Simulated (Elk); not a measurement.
# Optical conductivity and Kerr rotation of Fe3RhN

How strongly does Fe3RhN turn reflected light?

Program: Elk 11.2.3 (patched build). Level of theory: PBE; all-electron APW+lo, Dirac cores, scalar-relativistic bands with second-variational spin-orbit coupling. Results are calculated unless marked as measured.

### 1. Starting point

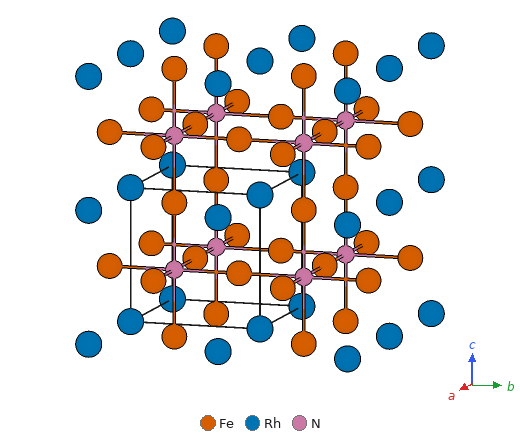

The cell as given, slightly off an axis (iron orange, rhodium blue, nitrogen pink). 2×2×2 cells are drawn. Some periodic images of atoms are drawn too.

The cell comes from a database of computed structures and need not be the stable phase.

### 2. Self-consistent run

In a ferromagnet the Kerr effect comes from exchange splitting and spin–orbit coupling together. The parallel order is imposed here; no other order was tried.

In this input [111] lies along z, the axis of the moments and of the light.

Moments are seeded by fields in the spheres (the last three columns under atoms), set against the wanted direction and reduced each loop.

The input, elk.in:

```
tasks
  0
  15

xctype
  20

rgkmax
  7.0

nempty
  14

swidth
  0.002

reducebf
  0.5

epsengy
  1e-05

maxscl
  100

lmaxi
  3

spinpol
  .true.

spinorb
  .true.

cmagz
  .true.

sppath
  './'

avec
  5.72221835436 -1.53326378696 4.18895456739
  -1.53326378696 5.72221835436 4.18895456739
  -4.18895456739 -4.18895456739 4.18895456739

atoms
  3
  'Fe.in'
  3
  0.0000000000 0.5000000000 0.5000000000   0.000000 0.000000 -0.140000
  0.5000000000 0.5000000000 0.0000000000   0.000000 0.000000 -0.140000
  0.5000000000 0.0000000000 0.5000000000   0.000000 0.000000 -0.140000
  'Rh.in'
  1
  0.0000000000 0.0000000000 0.0000000000   0.000000 0.000000 0.000000
  'N.in'
  1
  0.5000000000 0.5000000000 0.5000000000   0.000000 0.000000 0.000000

ngridk
  6 6 6
```

The run is started by

```console
> OMP_NUM_THREADS=4 elk
```

Numbers of over 12 decimals in the logs are rounded to 6 here.

What it wrote:

```text
Warning(chksvso): spin-orbit splittings by the second variation are low [figures from our tests cut]: local-orbitals by j (lorbdm 7 and 8, zora) mend levels alone

--- INFO.OUT ---
┌─────────────────────────┐
│ Elk code version 11.2.3 │
└─────────────────────────┘

All units are atomic (Hartree, Bohr, etc.)

┌─────────────────────────────────────────────────┐
│ Ground-state run starting from atomic densities │
└─────────────────────────────────────────────────┘

Lattice vectors :
   5.722218354      -1.533263787       4.188954567
  -1.533263787       5.722218354       4.188954567
  -4.188954567      -4.188954567       4.188954567

Species : 1 (Fe)
 parameters loaded from : Fe.in
 name : iron
 nuclear charge    :   -26.00000000
 electronic charge :    26.00000000
 atomic mass :    101799.2075
 muffin-tin radius :    2.044423469
 number of radial points in muffin-tin :    993
 inner part over the whole radius :   0.9902060267E-02
 number on inner part of muffin-tin    :    697
 approximate nuclear radius :   0.7160107270E-04
 number of mesh points to nuclear radius :    335
 atomic positions (lattice), magnetic fields (Cartesian) :
  1 :   0.00000000  0.50000000  0.50000000    0.00000000  0.00000000 -0.14000000
  2 :   0.50000000  0.50000000  0.00000000    0.00000000  0.00000000 -0.14000000
  3 :   0.50000000  0.00000000  0.50000000    0.00000000  0.00000000 -0.14000000

Species : 2 (Rh)
 parameters loaded from : Rh.in
 name : rhodium
 nuclear charge    :   -45.00000000
 electronic charge :    45.00000000
 atomic mass :    187585.2511
 muffin-tin radius :    2.600000000
 number of radial points in muffin-tin :   1193
 inner part over the whole radius :   0.9931673392E-02
 number on inner part of muffin-tin    :    849
 approximate nuclear radius :   0.8524867730E-04
 number of mesh points to nuclear radius :    423
 atomic positions (lattice), magnetic fields (Cartesian) :
  1 :   0.00000000  0.00000000  0.00000000    0.00000000  0.00000000  0.00000000

Species : 3 (N)
 parameters loaded from : N.in
 name : nitrogen
 nuclear charge    :   -7.000000000
 electronic charge :    7.000000000
 atomic mass :    25532.65216
 muffin-tin radius :    1.533317602
 number of radial points in muffin-tin :    593
 inner part over the whole radius :   0.9932380813E-02
 number on inner part of muffin-tin    :    405
 approximate nuclear radius :   0.4939692610E-04
 number of mesh points to nuclear radius :    171
 atomic positions (lattice), magnetic fields (Cartesian) :
  1 :   0.50000000  0.50000000  0.50000000    0.00000000  0.00000000  0.00000000

Total number of atoms per unit cell :    5
Total muffin-tin volume :    196.1022178
 ratio of muffin-tin to unit cell volume :   0.5134328748

Spin treatment :
 spin-polarised
 spin-orbit coupling
 global magnetic field (Cartesian) :    0.000000000       0.000000000       0.000000000
 collinear magnetisation in z-direction

Number of Bravais lattice symmetries :   48
Number of crystal symmetries         :    6
Crystal has inversion symmetry
Real symmetric eigensolver will be used

k-point grid :      6     6     6
k-point offset :    0.000000000       0.000000000       0.000000000
k-point set is reduced with full crystal symmetry group
Total number of k-points :       40

Muffin-tin radius times maximum |G+k| :    7.000000000
 using average radius
Maximum |G+k| for APW functions       :    3.409117028
Maximum (1/2)|G+k|²                   :    5.811039455
Maximum |G| for potential and density :    12.00000000
Constant for pseudocharge density :    8
 order of it for each species :   15  15  15
 order of it for pair densities of each species (exact exchange by exxq0 0: 15) :    9  15   4
Radial integration step length :    1

G-vector grid sizes :     28    28    28
Number of G-vectors :    11075

Maximum angular momentum used for
 APW functions            :    8
 outer part of muffin-tin :    6
 inner part of muffin-tin :    3

Number of empty states         :     70
Total number of valence states :    212
Total number of core states    :     60

Third-order local-orbitals added for an l without core states : T
Total number of local-orbitals :     95

Exchange-correlation functional :     20     0     0
 Perdew-Burke-Ernzerhof, Phys. Rev. Lett. 77, 3865 (1996)
 gradient requirement :    1
 generalised gradient approximation (GGA)

Smearing type :    3
 Fermi-Dirac
Smearing width :   0.2000000000E-02
Effective electronic temperature (K) :    631.5500496

Mixing type :    3
 Broyden mixing, J. Phys. A: Math. Gen. 17, L317 (1984)

Kohn-Sham potential initialised from atomic data

┌──────────────────────────────┐
│ Self-consistent loop started │
└──────────────────────────────┘

┌─────────────────┐
│ Loop number : 1 │
└─────────────────┘

Energies :
 Fermi                       :     0.259265
 sum of occupied eigenvalues :     -5100.8702843998
 electron kinetic            :      8901.8099491904
 core electron kinetic       :      8331.0231507082
 Coulomb                     :     -17246.725200306
 Coulomb potential           :     -13609.447407197
 nuclear-nuclear             :     -1288.7208638363
 electron-nuclear            :     -18347.349172442
 Hartree                     :      2389.3448359730
 Madelung                    :     -10442.001496707
 xc potential                :     -392.91922618879
 xc effective B-field        :    -0.242629
 external B-field            :      0.000000
 exchange                    :     -307.06989080129
 correlation                 :     -6.274693
 electron entropic           :    -0.21746018777440E-02
 total energy                :     -8658.2620096895
 (external B-field energy excluded from total)

Density of states at Fermi energy :    169.4948471
 (states/Hartree/unit cell)

Estimated indirect band gap :   0.2135302412E-03
 from k-point 21 to k-point 19
Estimated direct band gap   :   0.1770295784E-02
 at k-point 13

Charges :
 core                        :    60.00000000
 valence                     :    70.00000000
 interstitial                :    7.965595625
 muffin-tins (core leakage)
  species : 1 (Fe)
   atom 1                    :    24.72679140     ( -0.2165837127E-06)
   atom 2                    :    24.72679140     ( -0.2165837127E-06)
   atom 3                    :    24.72679140     ( -0.2165837127E-06)
  species : 2 (Rh)
   atom 1                    :    41.38051329     ( -0.3197982217E-06)
  species : 3 (N)
   atom 1                    :    6.473516899     (  0.2835111258E-05)
 total in muffin-tins        :    122.0344044
 total calculated charge     :    129.9995923
 total charge                :    130.0000000
 error                       :   0.4076951746E-03

Moments :
 interstitial                :  -0.9740500055E-01
 muffin-tins
  species : 1 (Fe)
   atom 1                    :    1.942961473
   atom 2                    :    1.942961473
   atom 3                    :    1.942961473
  species : 2 (Rh)
   atom 1                    :   0.2043604421
  species : 3 (N)
   atom 1                    :   0.2357065687E-01
 total in muffin-tins        :    6.056815517
 total moment                :    5.959410517

[... earlier loops left out ...]

┌──────────────────┐
│ Loop number : 25 │
└──────────────────┘

Energies :
 Fermi                       :     0.360219
 sum of occupied eigenvalues :     -5088.8113958316
 electron kinetic            :      8912.5441980844
 core electron kinetic       :      8330.5698723282
 Coulomb                     :     -17257.242732154
 Coulomb potential           :     -13593.317801472
 nuclear-nuclear             :     -1288.7208638363
 electron-nuclear            :     -18385.372436762
 Hartree                     :      2416.8505684450
 Madelung                    :     -10460.583831417
 xc potential                :     -407.61903588972
 xc effective B-field        :    -0.418757
 external B-field            :      0.000000
 exchange                    :     -307.45064964436
 correlation                 :     -6.273285
 electron entropic           :    -0.17260321854141E-02
 total energy                :     -8658.4241945200
 (external B-field energy excluded from total)

Density of states at Fermi energy :    133.4754178
 (states/Hartree/unit cell)

Estimated indirect band gap :   0.1890302315E-03
 from k-point 2 to k-point 21
Estimated direct band gap   :   0.2071052895E-02
 at k-point 1

Charges :
 core                        :    60.00000000
 valence                     :    70.00000000
 interstitial                :    7.506449083
 muffin-tins (core leakage)
  species : 1 (Fe)
   atom 1                    :    24.18477610     ( -0.2165847111E-06)
   atom 2                    :    24.18477610     ( -0.2165847111E-06)
   atom 3                    :    24.18477610     ( -0.2165847111E-06)
  species : 2 (Rh)
   atom 1                    :    44.12938072     ( -0.3204617975E-06)
  species : 3 (N)
   atom 1                    :    5.809841891     (  0.2884342777E-05)
 total in muffin-tins        :    122.4935509
 total calculated charge     :    129.9995580
 total charge                :    130.0000000
 error                       :   0.4419586631E-03

Moments :
 interstitial                :   0.3933687755E-01
 muffin-tins
  species : 1 (Fe)
   atom 1                    :    2.536350751
   atom 2                    :    2.536350751
   atom 3                    :    2.536350751
  species : 2 (Rh)
   atom 1                    :   0.8956980707
  species : 3 (N)
   atom 1                    :   0.1521878078E-01
 total in muffin-tins        :    8.519969105
 total moment                :    8.559305982

┌──────────────────────────────┐
│ Self-consistent loop stopped │
└──────────────────────────────┘

Wrote STATE.OUT
```

Wall time 17 min (4 threads of Arm Neoverse N1, shared host); peak memory 0.55 GiB; 66 min of CPU time.

Spin moment in the muffin-tin sphere by atom:

```csv
atom,spin moment in the muffin-tin sphere (μB)
Fe1,2.54
Fe2,2.54
Fe3,2.54
Rh4,0.90
N5,0.02
```

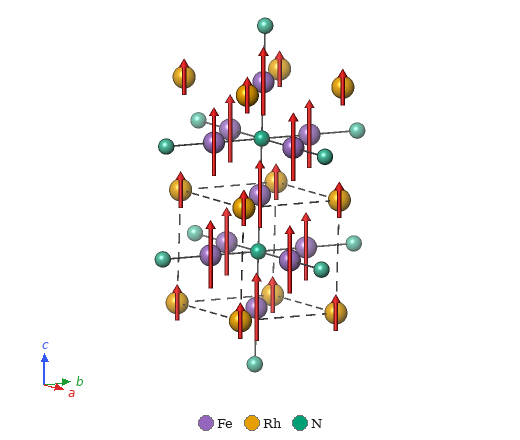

Spin moment in the muffin-tin sphere as arrows, the longest 2.54 μB. Up and down stand for the sign. Arrows give size and sign along the axis of quantisation, drawn up and down the page. Each arrow also spans its atom, so small moments look longer than they are. 1×1×2 cells are drawn. Some periodic images of atoms are drawn too.

Read from the output:

* density of states at the Fermi level: 4.905 states/eV/cell
* moment between the spheres: 0.03934 μB
* magnetization: 8.559 μB
* final state: ferromagnetic

After 25 cycles the largest moment stands at 2.54 μB.

Orbital moment <L> in the sphere by atom:

```csv
atom,x (μB),y (μB),z (μB),size
Fe1,0.0115,-0.0031,0.0580,0.0592
Fe2,-0.0084,-0.0084,0.0580,0.0592
Fe3,-0.0031,0.0115,0.0580,0.0592
Rh4,0.0000,0.0000,0.0627,0.0627
N5,0.0000,0.0000,0.0030,0.0030
```

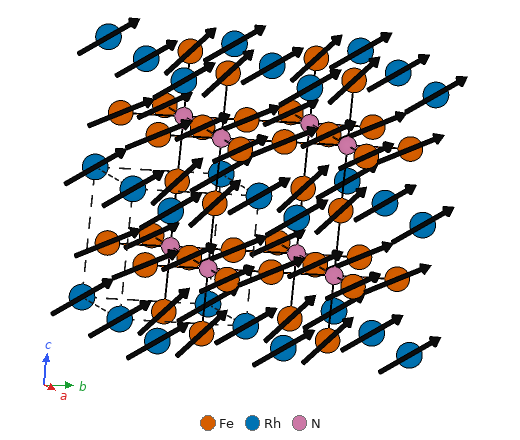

Orbital moment <L> in the sphere as arrows, the longest 0.0627 μB. 2×2×2 cells are drawn. Some periodic images of atoms are drawn too.

### 3. States and momentum matrix elements on a finer mesh

Optical spectra need more k points than the density, so the states are solved once on a finer mesh in the saved potential.

elk.in, as its differences from that of step 2:

```diff
@@ -1,4 +1,4 @@
 tasks
-  0
-  15
+  1
+  120
 
@@ -23,3 +23,3 @@
 maxscl
-  100
+  1
 
@@ -49,5 +49,5 @@
   3
-  0.0000000000 0.5000000000 0.5000000000   0.000000 0.000000 -0.140000
-  0.5000000000 0.5000000000 0.0000000000   0.000000 0.000000 -0.140000
-  0.5000000000 0.0000000000 0.5000000000   0.000000 0.000000 -0.140000
+  0.0000000000 0.5000000000 0.5000000000   0.000000 0.000000 -0.000140
+  0.5000000000 0.5000000000 0.0000000000   0.000000 0.000000 -0.000140
+  0.5000000000 0.0000000000 0.5000000000   0.000000 0.000000 -0.000140
   'Rh.in'
@@ -60,2 +60,2 @@
 ngridk
-  6 6 6
+  10 10 10
```

The run is started by

```console
> OMP_NUM_THREADS=4 elk
```

What it wrote:

```text
Warning(chksvso): spin-orbit splittings by the second variation are low [figures from our tests cut]: local-orbitals by j (lorbdm 7 and 8, zora) mend levels alone

--- INFO.OUT ---
┌─────────────────────────┐
│ Elk code version 11.2.3 │
└─────────────────────────┘

All units are atomic (Hartree, Bohr, etc.)

┌──────────────────────────────────────────┐
│ Ground-state run resuming from STATE.OUT │
└──────────────────────────────────────────┘

Lattice vectors :
   5.722218354      -1.533263787       4.188954567
  -1.533263787       5.722218354       4.188954567
  -4.188954567      -4.188954567       4.188954567

Species : 1 (Fe)
 muffin-tin radius :    2.044423469
 atomic positions (lattice), magnetic fields (Cartesian) :
  1 :   0.00000000  0.50000000  0.50000000    0.00000000  0.00000000  0.00000000
  2 :   0.50000000  0.50000000  0.00000000    0.00000000  0.00000000  0.00000000
  3 :   0.50000000  0.00000000  0.50000000    0.00000000  0.00000000  0.00000000

Species : 2 (Rh)
 muffin-tin radius :    2.600000000
 atomic positions (lattice), magnetic fields (Cartesian) :
  1 :   0.00000000  0.00000000  0.00000000    0.00000000  0.00000000  0.00000000

Species : 3 (N)
 muffin-tin radius :    1.533317602
 atomic positions (lattice), magnetic fields (Cartesian) :
  1 :   0.50000000  0.50000000  0.50000000    0.00000000  0.00000000  0.00000000

Total number of atoms per unit cell :    5
Total muffin-tin volume :    196.1022178
 ratio of muffin-tin to unit cell volume :   0.5134328748

Spin treatment :
 spin-polarised
 spin-orbit coupling
 global magnetic field (Cartesian) :    0.000000000       0.000000000       0.000000000
 collinear magnetisation in z-direction

Number of Bravais lattice symmetries :   48
[...]
electron-nuclear            :     -18385.506466333
 Hartree                     :      2416.9427634220
 Madelung                    :     -10460.649296364
 xc potential                :     -407.71196982480
 xc effective B-field        :    -0.424407
 external B-field            :      0.000000
 exchange                    :     -307.45834399499
 correlation                 :     -6.272851
 electron entropic           :    -0.16526102466756E-02
 total energy                :     -8658.4245803296
 (external B-field energy excluded from total)

Density of states at Fermi energy :    123.5076750
 (states/Hartree/unit cell)

Estimated indirect band gap :   0.2876443285E-03
 from k-point 1 to k-point 102
Estimated direct band gap   :   0.1116282896E-02
 at k-point 5

Charges :
 core                        :    60.00000000
 valence                     :    70.00000000
 interstitial                :    7.501366813
 muffin-tins (core leakage)
  species : 1 (Fe)
   atom 1                    :    24.18274921     ( -0.2165851463E-06)
   atom 2                    :    24.18274921     ( -0.2165851463E-06)
   atom 3                    :    24.18274921     ( -0.2165851463E-06)
  species : 2 (Rh)
   atom 1                    :    44.13534325     ( -0.3204621493E-06)
  species : 3 (N)
   atom 1                    :    5.815042304     (  0.2884342940E-05)
 total in muffin-tins        :    122.4986332
 total calculated charge     :    129.9995701
 total charge                :    130.0000000
 error                       :   0.4299131423E-03

Moments :
 interstitial                :   0.4139326083E-01
 muffin-tins
  species : 1 (Fe)
   atom 1                    :    2.553173877
   atom 2                    :    2.553173877
   atom 3                    :    2.553173877
  species : 2 (Rh)
   atom 1                    :   0.9125588624
  species : 3 (N)
   atom 1                    :   0.2027907221E-01
 total in muffin-tins        :    8.592359566
 total moment                :    8.633752826

┌──────────────────────────────┐
│ Self-consistent loop stopped │
└──────────────────────────────┘
```

It took 5.9 min on 4 threads; peak memory 1.1 GiB; 23 min of CPU time.

Read from the output:

| Item | Value |
| --- | --- |
| magnetization | 8.634 μB |
| largest moment | 2.553 μB |

### 4. Optics with a broadening of 0.20 eV

The broadening stands for the lifetime of the excited states; it lowers and widens the peaks.

elk.in, as its differences from that of step 3:

```diff
@@ -1,4 +1,4 @@
 tasks
-  1
-  120
+  121
+  122
 
@@ -14,3 +14,3 @@
 swidth
-  0.002
+  0.0075
 
@@ -23,3 +23,3 @@
 maxscl
-  1
+  100
 
@@ -36,2 +36,5 @@
   .true.
+
+intraband
+  .false.
 
@@ -61 +64,10 @@
   10 10 10
+
+wplot
+  240 100 0
+  0.00000 0.30000
+
+optcomp
+  1 1
+  1 2
+  3 3
```

The run is started by

```console
> OMP_NUM_THREADS=4 elk
```

What it wrote:

```text
┌─────────────────────────────────┐
│ Elk code version 11.2.3 started │
└─────────────────────────────────┘

Info(readinput): the functional depends on the density's gradient
 muffin-tin radial points multiplied by    2.00000
 (not where nrmtscf is given)

┌────────────────────┐
│ Current task : 121 │
└────────────────────┘

Info(checkmt): changed muffin-tin radius of species 1 (Fe) from   2.4000 to   2.0444
Info(checkmt): changed muffin-tin radius of species 3 (N) from   1.8000 to   1.5333

Info(dielectric):
 dielectric tensor written to EPSILON_ij.OUT
 optical conductivity written to SIGMA_ij.OUT
 for components
  i = 1, j = 1
  i = 1, j = 2
  i = 3, j = 3

┌────────────────────┐
│ Current task : 122 │
└────────────────────┘

Warning(chksvso): spin-orbit splittings by the second variation are low [figures from our tests cut]: local-orbitals by j (lorbdm 7 and 8, zora) mend levels alone

Info(dielectric):
 dielectric tensor written to EPSILON_ij.OUT
 optical conductivity written to SIGMA_ij.OUT
 for components
  i = 1, j = 1
  i = 1, j = 2

Info(moke):
 complex Kerr angle in degrees written to KERR.OUT

┌──────────────────┐
│ Elk code stopped │
└──────────────────┘
```

It took 3.1 min on 4 threads; peak memory 0.06 GiB.

Intraband term left out, so in a metal the low energies lack the Drude part. The polar Kerr angle by photon energy; values in degrees:

```csv
photon energy (eV),rotation,ellipticity
0.0,0,0
0.5,0.415,0.0415
1.0,0.391,-0.0478
1.5,0.326,0.183
2.0,0.304,0.0479
2.5,0.256,0.239
3.0,0.198,0.0196
3.5,0.316,0.0554
4.0,0.320,0.187
4.5,0.481,0.150
5.0,0.340,0.360
5.5,0.101,0.338
6.0,0.122,0.138
6.5,0.253,0.229
7.0,0.109,0.116
7.5,0.262,0.0794
8.0,0.196,0.223
```

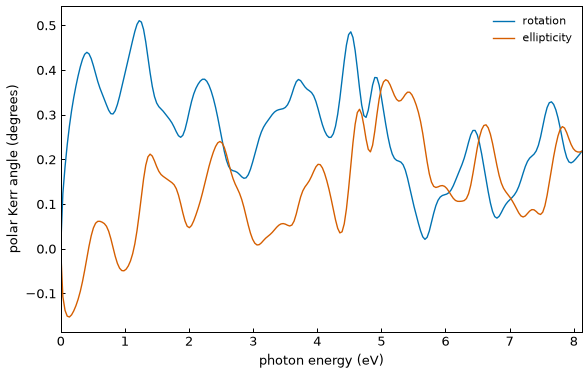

Polar Kerr angle, plotted against photon energy.

Intraband term left out, so in a metal the low energies lack the Drude part. Table of optical conductivity by photon energy:

```csv
photon energy (eV),Re sigma xx (S/cm),Im sigma xx (S/cm),Re sigma xy (S/cm),Im sigma xy (S/cm),Re sigma zz (S/cm),Im sigma zz (S/cm)
0.0,3476,0,-274,0,3776,0
0.5,4047,-879,-201,-125,4097,-754
1.0,4608,-442,-164,-90.7,4591,-391
1.5,4726,-966,-86.7,-128,4736,-926
2.0,6346,-595,-119,-118,6340,-563
2.5,5790,405,6.04,-147,5779,425
3.0,5448,751,-34.7,-60.9,5451,762
3.5,5747,840,-47.9,-103,5747,851
4.0,5547,1732,18.4,-121,5542,1736
4.5,5047,1816,-2.80,-138,5057,1827
5.0,5072,1846,61.1,-114,5069,1875
5.5,4898,2410,79.8,-39.0,4904,2416
6.0,4214,2305,24.3,-26.9,4219,2321
6.5,4014,2408,38.5,-48.3,4017,2420
7.0,3717,2437,18.4,-17.8,3717,2445
7.5,3281,2249,10.1,-33.9,3283,2259
8.0,3067,2275,26.9,-21.8,3068,2285
```

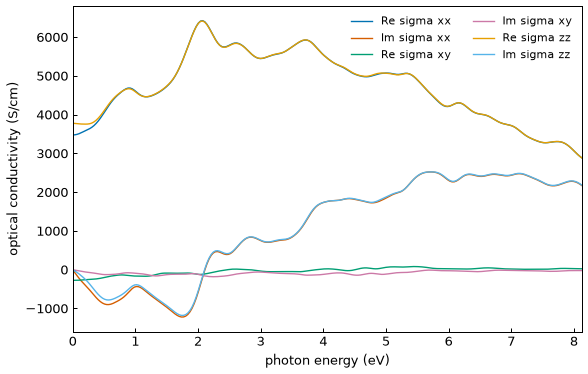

Optical conductivity against photon energy.

[end of part 1 of 2]

[Logs and program files are shortened in this print: banners, set-up blocks, solver, clock and traceback lines can be left out without a mark of their own.]

[Logs are printed without paths, hosts, clocks, repeated set-up lines and the standing remarks that a program may print on its own settings, such as how far it seeks lower states.]

[Hosts, paths, dates, database ids (printed as entryN), source tags and the programs' standing remarks are cut or masked in the printed files.]

[Where a cell is said to come from a database of computed structures, the database is the Materials Project.]
